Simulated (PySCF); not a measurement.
# SVWN5/def2-TZVPPD run of HNO (nitroxyl)

What is the energy change on altering one bond length of HNO (nitroxyl) at SVWN5/def2-TZVPPD? The job is set up through a Python script.

Program for the calculation: PySCF 2.14.0.

2 further runs of the same task are left out: 2 set aside as unsound or not needed.

**Measured values to compare with.**

NIST CCCBDB quotes, for the gas: dipole moment 1.67 D.

The results are compared with them further down.

## (1) The structure to begin with

HNO has 3 atoms, charge 0, and is taken as a singlet. SMILES: `N=O`. The coordinates come from a PBE0-D4/def2-TZVP relaxation.

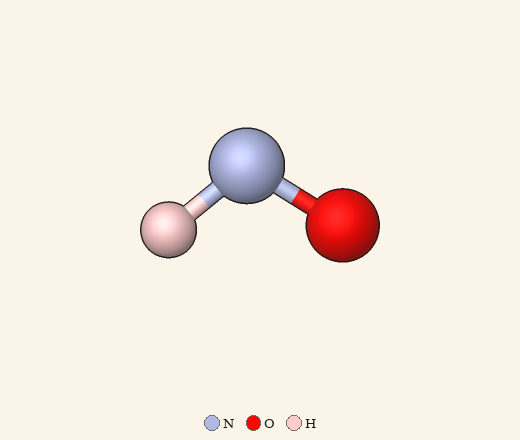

The structure, seen from a chosen angle (nitrogen light blue, oxygen red, hydrogen pink).

## (2) The energy at SVWN5/def2-TZVPPD

Input file calc.py:

```python
from pyscf import gto, dft

system = gto.M(
    atom='''
N     -0.536115     0.591087    -0.221400
O      1.427310     0.750599     0.862660
H     -0.891195    -1.341668    -0.641279
''',
    unit='bohr',
    max_memory=1860,
    basis='def2-tzvppd',
    spin=0,
    verbose=4,
)

mf = dft.RKS(system, xc='svwn')
mf.grids.level = 5
mf.conv_tol = 1e-10
mf.kernel()
if not mf.converged:
    mf = mf.newton().run(mf.mo_coeff, mf.mo_occ)

e_final = mf.e_tot
print(f'total energy: {e_final:.8f} hartree')
```

On the command line:

```console
OMP_NUM_THREADS=1 python calc.py
```

Standard output:

```text
PySCF version 2.14.0

[INPUT] num. atoms = 3
[INPUT] num. electrons = 16
[INPUT] charge = 0
[INPUT] spin (= nelec alpha-beta = 2S) = 0
[INPUT] symmetry False subgroup None
[INPUT] Mole.unit = bohr
[INPUT] Symbol           X                Y                Z      unit          X                Y                Z       unit  Magmom
[INPUT]  1 N     -0.283699840432   0.312789770071  -0.117159834498 AA   -0.536115000000   0.591087000000  -0.221400000000 Bohr   0.0
[INPUT]  2 O      0.755299924918   0.397199885339   0.456500012772 AA    1.427310000000   0.750599000000   0.862660000000 Bohr   0.0
[INPUT]  3 H     -0.471600084486  -0.709980130221  -0.339350232642 AA   -0.891195000000  -1.341668000000  -0.641279000000 Bohr   0.0

nuclear repulsion = 30.6971971305003
number of shells = 34
number of NR pGTOs = 126
number of NR cGTOs = 94
basis = def2-tzvppd
ecp = {}

[... 55 lines left out ...]
converged SCF energy = -129.553427693835
total energy: -129.55342769 hartree
```

It took 5.1 s on 1 thread of Arm Neoverse V1, shared host; peak memory 0.31 GiB.

## (3) The distorted shape, same level

Input file input.py:

```python
from pyscf import gto, dft

molecule = gto.Mole()
molecule.atom = [
    ('N', (-0.227324, 0.619652, -0.050496)),
    ('O', (0.811676, 0.704062, 0.523164)),
    ('H', (-0.471600, -0.709980, -0.339350)),
]
molecule.basis = 'def2-tzvppd'
molecule.verbose = 3
molecule.max_memory = 1860
molecule.charge = 0
molecule.build()

mf = dft.RKS(molecule, xc='svwn')
mf.grids.level = 5
mf.conv_tol = 1e-10
mf.kernel()
if not mf.converged:
    mf = mf.newton().run(mf.mo_coeff, mf.mo_occ)

energy = mf.e_tot
print('E(%s) = %.9f' % ('SVWN5', energy))
```

On the command line:

```console
OMP_NUM_THREADS=1 python input.py
```

Standard output:

```text
converged SCF energy = -129.533175463501
E(SVWN5) = -129.533175464
```

Run time: 5.4 s. Hardware: 1 thread of Arm Neoverse V1, shared host; peak memory 0.31 GiB.

## (4) Results

Level: SVWN5/def2-TZVPPD.

| quantity | value |
| --- | --- |
| first shape: total energy | -129.55343 Eh |
| first shape: dipole moment | 1.57 D |
| first shape: HOMO energy | -5.52 eV |
| first shape: LUMO energy | -4.55 eV |
| first shape: HOMO–LUMO gap | 0.96 eV |
| distorted shape: total energy | -129.53318 Eh |
| distorted shape: dipole moment | 0.68 D |
| distorted shape: HOMO energy | -5.86 eV |
| distorted shape: LUMO energy | -4.74 eV |
| distorted shape: HOMO–LUMO gap | 1.12 eV |
| energy change with the N1–H3 bond stretched from 1.063 to 1.382 Å | 0.551 eV |

With the N1–H3 bond stretched from 1.063 to 1.382 Å the energy rises by 0.55 eV (12.7 kcal/mol). The first shape isn't relaxed at this level, so the change isn't measured from a minimum. The measured dipole moment is 1.67 D (NIST CCCBDB); the computed value is 0.10 D (6 %) too low.
